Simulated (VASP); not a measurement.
# Cu2O (Cuprite): structure and properties in VASP

What structure and properties does PBEsol give Cu2O (Cuprite), and how near are they to the measured ones? The steps: full relaxation (PBEsol), second relaxation, density, ELF and potential (PBEsol), bands along the symmetry lines (PBEsol), total and projected DOS (PBEsol), zone-centre phonons (PBEsol), optical spectrum (PBEsol), field gradients at the nuclei (PBEsol), core levels (PBEsol), band structure (HSE06) and bands along the symmetry lines (TB-mBJ). The start is a cell from a database of measured crystal structures.

Calculated with VASP 6.6.1; PBEsol; plane waves and PAW (Cu, O), in the first sound run; inputs show where later runs differ.

The experiments to compare with:

“Phonons, Nature of Bonding and Their Relation to Anomalous Thermal Expansion Behavior of M2O (M=Au, Ag, Cu)” (2013, arxiv:1311.4701) quotes from earlier work for Cu2O, cuprite, simple cubic (powder, 293 K): lattice constant a (cubic lattice parameter) 4.268 Å [room-temperature value, includes thermal expansion effects].

“Importance of surface oxygen vacancies for ultrafast hot carrier relaxation and transport in Cu2O” (2021, arxiv:2103.03167) quotes from earlier work for Cu2O, cuprite (literature value for bulk): band gap (direct band gap, experimental column) 2.17 eV.

### 1. Starting point

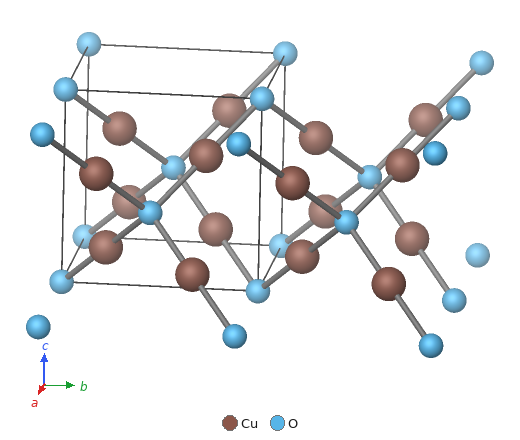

The starting structure, seen slightly off an axis (copper brown, oxygen blue). 2×2×1 cells are drawn. Bonds to atoms that aren't drawn are left out. Some periodic images of atoms are drawn too.

Coordinates:

```xyz
6
Lattice="4.2685 0.0000 0.0000 0.0000 4.2685 0.0000 0.0000 0.0000 4.2685" Properties=species:S:1:pos:R:3 pbc="T T T"
Cu    1.0671    1.0671    1.0671
Cu    1.0671    3.2014    3.2014
Cu    3.2014    3.2014    1.0671
Cu    3.2014    1.0671    3.2014
O     0.0000    0.0000    0.0000
O     2.1343    2.1343    2.1343
```

### 2. Full relaxation (PBEsol)

The start need not lie at this functional's minimum. ISIF = 3 frees volume, shape and positions, and EDIFFG sets the threshold on forces and stress at which the search stops. PBEsol restores the gradient expansion of exchange and is tuned for the cells of solids.

INCAR

```
SYSTEM = Cu2O
PREC = Accurate
ENCUT = 520
EDIFF = 1E-06
NELM = 100
ISMEAR = 0
SIGMA = 0.05
LREAL = .FALSE.
ALGO = Normal
GGA = PS
NBANDS = 34
LASPH = .TRUE.
LORBIT = 11
LWAVE = .FALSE.
LCHARG = .FALSE.
KPAR = 4
IBRION = 2
NSW = 60
ISIF = 3
EDIFFG = -0.01
```

POSCAR

```
Cu2O
1.0
    4.2685000000      0.0000000000      0.0000000000
    0.0000000000      4.2685000000      0.0000000000
    0.0000000000      0.0000000000      4.2685000000
Cu O
4 2
Direct
    0.2500000000      0.2500000000      0.2500000000
    0.2500000000      0.7500000000      0.7500000000
    0.7500000000      0.7500000000      0.2500000000
    0.7500000000      0.2500000000      0.7500000000
    0.0000000000      0.0000000000      0.0000000000
    0.5000000000      0.5000000000      0.5000000000
```

KPOINTS

```
Automatic mesh
0
Gamma
5 5 5
0 0 0
```

The projector-augmented-wave data sets are Cu and O (PBE family, release 64).

Run with:

```
> mpirun -np 4 vasp_std
```

What it wrote:

```text
[banner, memory and clock lines left out]
running    4 mpi-ranks, on    1 nodes
 distrk:  each k-point on    1 cores,    4 groups
 distr:  one band on    1 cores,    1 groups

 POSCAR found type information on POSCAR CuO
 POSCAR found :  2 types and       6 ions
|                                                                             |
|               ----> ADVICE to this user running VASP <----                  |
|                                                                             |
|     You enforced a specific xc type in the INCAR file but a different       |
|     [... a line on the potential file left out ...]
|     I HOPE YOU KNOW WHAT YOU ARE DOING!                                     |
|                                                                             |

 LDA part: xc-table for (Slater+PW92), standard interpolation
 POSCAR, INCAR and KPOINTS ok, starting setup
 FFT: planning ... GRIDC
 FFT: planning ... GRID_SOFT
 FFT: planning ... GRID
 WAVECAR not read
 entering main loop
       N       E                     dE             d eps       ncg     rms          rms(c)
DAV:   1     0.531574068817E+03    0.53157E+03   -0.25611E+04   680   0.260E+03
DAV:   2     0.584093748193E+02   -0.47316E+03   -0.45948E+03   682   0.475E+02
DAV:   3    -0.301507384800E+02   -0.88560E+02   -0.84992E+02   964   0.225E+02
DAV:   4    -0.361381866678E+02   -0.59874E+01   -0.58985E+01  1056   0.659E+01
DAV:   5    -0.362084780379E+02   -0.70291E-01   -0.70041E-01   962   0.888E+00    0.193E+01
DAV:   6    -0.339165379030E+02    0.22919E+01   -0.71094E+01   890   0.158E+02    0.136E+01
DAV:   7    -0.298713333952E+02    0.40452E+01   -0.16753E+01   870   0.101E+02    0.330E+00
DAV:   8    -0.299853513753E+02   -0.11402E+00   -0.22462E+00   938   0.978E+00    0.157E+00
DAV:   9    -0.299597744241E+02    0.25577E-01   -0.14329E-01   954   0.497E+00    0.897E-01
DAV:  10    -0.299471345131E+02    0.12640E-01   -0.72133E-02   966   0.496E+00    0.279E-01
DAV:  11    -0.299458272482E+02    0.13073E-02   -0.73370E-03  1070   0.110E+00    0.540E-02
DAV:  12    -0.299458064315E+02    0.20817E-04   -0.72407E-04   848   0.277E-01    0.315E-02
DAV:  13    -0.299458046375E+02    0.17940E-05   -0.22453E-04   918   0.229E-01    0.149E-02
DAV:  14    -0.299458012569E+02    0.33806E-05   -0.21902E-05   902   0.101E-01    0.455E-03
DAV:  15    -0.299458009888E+02    0.26805E-06   -0.72673E-07   422   0.168E-02
   1 F= -.29945801E+02 E0= -.29945801E+02  d E =-.299458E+02
 curvature:   0.00 expect dE= 0.000E+00 dE for cont linesearch  0.000E+00
 trial: gam= 0.00000 g(F)=  0.363E-56 g(S)=  0.571E-01 ort = 0.000E+00 (trialstep = 0.100E+01)
 search vector abs. value=  0.571E-01
 bond charge predicted
       N       E                     dE             d eps       ncg     rms          rms(c)
DAV:   1    -0.315238939621E+02   -0.15781E+01   -0.23517E+01   800   0.779E+01    0.106E+01
DAV:   2    -0.307497040035E+02    0.77419E+00   -0.16918E+01   802   0.773E+01    0.527E+00
DAV:   3    -0.299906938887E+02    0.75901E+00   -0.33275E+00   770   0.418E+01    0.139E+00
DAV:   4    -0.299752326953E+02    0.15461E-01   -0.13741E-01   972   0.304E+00    0.906E-01
DAV:   5    -0.299707452595E+02    0.44874E-02   -0.81549E-02  1086   0.509E+00    0.689E-01
DAV:   6    -0.299607274927E+02    0.10018E-01   -0.31523E-02  1002   0.292E+00    0.168E-01
DAV:   7    -0.299606625767E+02    0.64916E-04   -0.52086E-03   934   0.482E-01    0.343E-02
DAV:   8    -0.299606676162E+02   -0.50395E-05   -0.30491E-04   952   0.124E-01    0.226E-02
DAV:   9    -0.299606595378E+02    0.80784E-05   -0.32135E-05   934   0.667E-02    0.816E-03
DAV:  10    -0.299606588180E+02    0.71984E-06   -0.42553E-06   698   0.155E-02
   2 F= -.29960659E+02 E0= -.29960659E+02  d E =-.148578E-01
 trial-energy change:   -0.014858  1 .order   -0.014961   -0.057065    0.027143
 step:   0.6761(harm=  0.6777)  dis= 0.00000  next Energy=   -29.965059 (dE=-0.193E-01)
 bond charge predicted
       N       E                     dE             d eps       ncg     rms          rms(c)
DAV:   1    -0.301226326323E+02   -0.16197E+00   -0.25065E+00   788   0.266E+01    0.321E+00
DAV:   2    -0.300224130739E+02    0.10022E+00   -0.14605E+00   800   0.225E+01    0.140E+00
DAV:   3    -0.299703873296E+02    0.52026E-01   -0.27599E-01   826   0.113E+01    0.550E-01
DAV:   4    -0.299667990222E+02    0.35883E-02   -0.58754E-03   986   0.139E+00    0.286E-01
DAV:   5    -0.299654177288E+02    0.13813E-02   -0.29041E-03  1168   0.105E+00    0.105E-01
DAV:   6    -0.299652032877E+02    0.21444E-03   -0.10169E-03  1024   0.388E-01    0.187E-02
DAV:   7    -0.299652102510E+02   -0.69632E-05   -0.99515E-05   818   0.652E-02    0.866E-03
DAV:   8    -0.299652113651E+02   -0.11141E-05   -0.30957E-06   558   0.216E-02    0.174E-03
DAV:   9    -0.299652118020E+02   -0.43697E-06   -0.46523E-07   380   0.830E-03
   3 F= -.29965212E+02 E0= -.29965212E+02  d E =-.194108E-01
 curvature:  -0.34 expect dE=-0.370E-05 dE for cont linesearch -0.370E-05
 trial: gam=-0.01365 g(F)=  0.748E-56 g(S)=  0.109E-04 ort = 0.790E-03 (trialstep = 0.935E+00)
 search vector abs. value=  0.219E-08
 reached required accuracy - stopping structural energy minimisation
```

Elapsed: 13 s, on 4 MPI ranks of Intel Xeon 6975P-C (Granite Rapids), shared host; peak memory 0.73 GiB.

Lines that name or quote the potential files are left out of all logs, and their timing lines are given in words.

OUTCAR, selected parts (step 2):

```text
ion  position               nearest neighbor table
   1  0.250  0.250  0.250-   5 1.85   6 1.85
   2  0.250  0.750  0.750-   5 1.85   6 1.85
   3  0.750  0.750  0.250-   5 1.85   6 1.85
   4  0.750  0.250  0.750-   5 1.85   6 1.85
   5  0.000  0.000  0.000-   1 1.85   2 1.85   3 1.85   4 1.85
   6  0.500  0.500  0.500-   1 1.85   2 1.85   3 1.85   4 1.85

  LATTYP: Found a simple cubic cell.
 ALAT       =     4.2685000000

 Subroutine GETGRP returns: Found 48 space group operations
 (whereof 24 operations were pure point group operations)

The static configuration has the point symmetry T_d .
 The point group associated with its full space group is O_h .

 Found     10 irreducible k-points:

   k-points           NKPTS =     10   k-points in BZ     NKDIM =     10   number of bands    NBANDS=     34

   dimension x,y,z NGX =    32 NGY =   32 NGZ =   32
   dimension x,y,z NGXF=    64 NGYF=   64 NGZF=   64

   ENCUT  =  520.0 eV  38.22 Ry    6.18 a.u.   7.94  7.94  7.94*2*pi/ulx,y,z

   NELECT =      56.0000    total number of electrons

 k-points in reciprocal lattice and weights: Automatic mesh
   0.00000000  0.00000000  0.00000000       0.008
   0.20000000  0.00000000  0.00000000       0.048
   0.40000000  0.00000000  0.00000000       0.048
   0.20000000  0.20000000  0.00000000       0.096
   0.40000000  0.20000000  0.00000000       0.192
   0.40000000  0.40000000  0.00000000       0.096
   0.20000000  0.20000000  0.20000000       0.064
   0.40000000  0.20000000  0.20000000       0.192
   0.40000000  0.40000000  0.20000000       0.192
   0.40000000  0.40000000  0.40000000       0.064

 average (electrostatic) potential at core
       1 -65.7635       2 -65.7635       3 -65.7635       4 -65.7635       5 -71.8845
       6 -71.8845

 E-fermi :   5.0441

 k-point     1 :       0.0000    0.0000    0.0000
  band No.  band energies     occupation
    ...
     24       3.2143      2.00000
     25       3.2143      2.00000
     26       4.8266      2.00000
     27       4.8266      2.00000
     28       4.8266      2.00000
     29       5.3755      0.00000
     30       5.9402      0.00000
     31       5.9402      0.00000
     32      12.8455      0.00000
     33      12.8455      0.00000
    ...

 k-point     2 :       0.2000    0.0000    0.0000
  band No.  band energies     occupation
    ...
     24       3.1906      2.00000
     25       3.1906      2.00000
     26       3.6953      2.00000
     27       4.7254      2.00000
     28       4.7254      2.00000
     29       5.7227      0.00000
     30       6.5721      0.00000
     31       7.1394      0.00000
     32      12.2665      0.00000
     33      12.4073      0.00000
    ...

 k-point     3 :       0.4000    0.0000    0.0000
  band No.  band energies     occupation
    ...
     24       3.1014      2.00000
     25       3.5073      2.00000
     26       3.5073      2.00000
     27       4.4795      2.00000
     28       4.4795      2.00000
     29       6.6120      0.00000
     30       7.4893      0.00000
     31       8.0583      0.00000
     32      10.0559      0.00000
     33      12.3628      0.00000
    ...

  Total       -0.0212857     -0.0212857     -0.0212857     -0.0000000     -0.0000000     -0.0000000
  in kB       -0.4496884     -0.4496884     -0.4496884     -0.0000000     -0.0000000     -0.0000000
  external PRESSURE =      -0.4496884 kB  Pullay stress =       0.0000000 kB

  energy-cutoff  :      520.00
  volume of cell :       75.84
      direct lattice vectors                 reciprocal lattice vectors
     4.232811920  0.000000000  0.000000000     0.236249571 -0.000000000 -0.000000000
     0.000000000  4.232811920 -0.000000000    -0.000000000  0.236249571  0.000000000
     0.000000000 -0.000000000  4.232811920    -0.000000000  0.000000000  0.236249571

 POSITION                                       TOTAL-FORCE (eV/Angst)
 -----------------------------------------------------------------------------------
      1.05820      1.05820      1.05820         0.000000     -0.000000     -0.000000
      1.05820      3.17461      3.17461         0.000000      0.000000     -0.000000
      3.17461      3.17461      1.05820         0.000000     -0.000000     -0.000000
      3.17461      1.05820      3.17461        -0.000000     -0.000000      0.000000
      0.00000      0.00000      0.00000         0.000000      0.000000      0.000000
      2.11641      2.11641      2.11641         0.000000      0.000000      0.000000
 -----------------------------------------------------------------------------------
    total drift:                               -0.000000      0.000000      0.000000

  FREE ENERGIE OF THE ION-ELECTRON SYSTEM (eV)
  ---------------------------------------------------
  free  energy   TOTEN  =       -29.9652118020 eV

  energy  without entropy=      -29.9652118020  energy(sigma->0) =      -29.96521180

 reached required accuracy - stopping structural energy minimisation

 total charge
# of ion       s       p       d       tot
------------------------------------------
    1        0.435   0.344   9.224  10.003
    2        0.435   0.344   9.224  10.003
    3        0.435   0.344   9.224  10.003
    4        0.435   0.344   9.224  10.003
    5        1.538   3.478   0.000   5.016
    6        1.538   3.478   0.000   5.016
--------------------------------------------------
tot          4.817   8.331  36.894  50.042

[... 3 further parts left out ...]
```

CONTCAR:

```
Cu2O
   1.00000000000000
     4.2328119204379524    0.0000000000000000    0.0000000000000000
     0.0000000000000000    4.2328119204379524   -0.0000000000000000
     0.0000000000000000   -0.0000000000000000    4.2328119204379524
  Cu              O
     4     2
Direct
     0.2500000000000000    0.2500000000000000    0.2500000000000000
     0.2500000000000000    0.7500000000000000    0.7500000000000000
     0.7500000000000000    0.7500000000000000    0.2500000000000000
     0.7500000000000000    0.2500000000000000    0.7500000000000000
     0.0000000000000000    0.0000000000000000    0.0000000000000000
     0.5000000000000000    0.5000000000000000    0.5000000000000000
```

The gap is read on the k-mesh alone, so it is an upper bound where the band edges lie off the mesh. The PAW data sets were made with PBE, which is usual practice but a small mismatch for other functionals. The run keeps the 48 symmetry operations of its start, so it cannot find a distortion of lower symmetry.

Relaxation path:

| step | energy less that of the first step (eV) | largest force (eV/Å) | pressure (GPa) | volume (Å³) |
| --- | --- | --- | --- | --- |
| 1 | 0.0000 | 0.0000 | -3.17 | 77.77 |
| 2 | -0.0149 | 0.0000 | 1.56 | 74.92 |
| 3 | -0.0194 | 0.0000 | -0.04 | 75.84 |

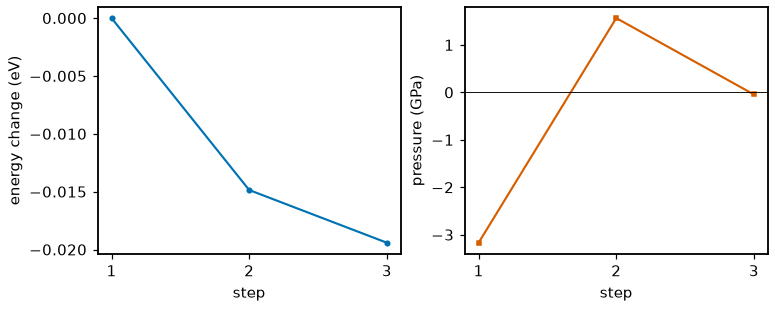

Energy and pressure along the relaxation.

| conventional cell, symmetrised | before | after | change |
| --- | --- | --- | --- |
| a (Å) | 4.269 | 4.233 | -0.8 % |
| b (Å) | 4.269 | 4.233 | -0.8 % |
| c (Å) | 4.269 | 4.233 | -0.8 % |
| volume (Å³/atom) | 12.96 | 12.64 | -2.5 % |

Final coordinates:

```xyz
6
Lattice="4.2328 0.0000 0.0000 0.0000 4.2328 0.0000 0.0000 0.0000 4.2328" Properties=species:S:1:pos:R:3 pbc="T T T"
Cu    1.0582    1.0582    1.0582
Cu    1.0582    3.1746    3.1746
Cu    3.1746    3.1746    1.0582
Cu    3.1746    1.0582    3.1746
O     0.0000    0.0000    0.0000
O     2.1164    2.1164    2.1164
```

A gap read on the k-mesh alone can miss the band edges.

This step gave:

```yaml
electrons: 56
bands: 34
irreducible_k_points: 10
symmetry_operations: 48
free_energy_toten: -29.97 eV
fermi_energy: 5.044 eV
pressure: -0.04497 GPa
metallic: no
valence_top_at_k: 0, 0, 0
conduction_bottom_at_k: 0, 0, 0
least_direct_gap_at_k: 0, 0, 0
scf_cycles_over_all_ionic_steps: 34
gap_on_the_k_mesh: 0.5489 eV
least_direct_gap_on_the_k_mesh: 0.5489 eV
```

It ends with forces that vanish by symmetry and a pressure of -0.04 GPa. The volume lies -2.5 % from that of the database's start, which holds the thermal and zero-point expansion of its experiment.

(Continued in part 2 of 7.)

[Lines on the potential files, build, host, timing and source positions are cut from VASP's logs without a mark.]

[Logs are printed without paths, hosts, clocks, repeated set-up lines and the standing remarks that a program may print on its own settings, such as how far it seeks lower states.]

[Hosts, paths, dates, database ids (printed as entryN), source tags and the programs' standing remarks are cut or masked in the printed files.]

[A measured line is paired with the nearest computed mode of its activity, which favours agreement.]

[In band tables of VASP the shares of atoms and orbitals are scaled to a sum of 1 inside the atoms' spheres.]
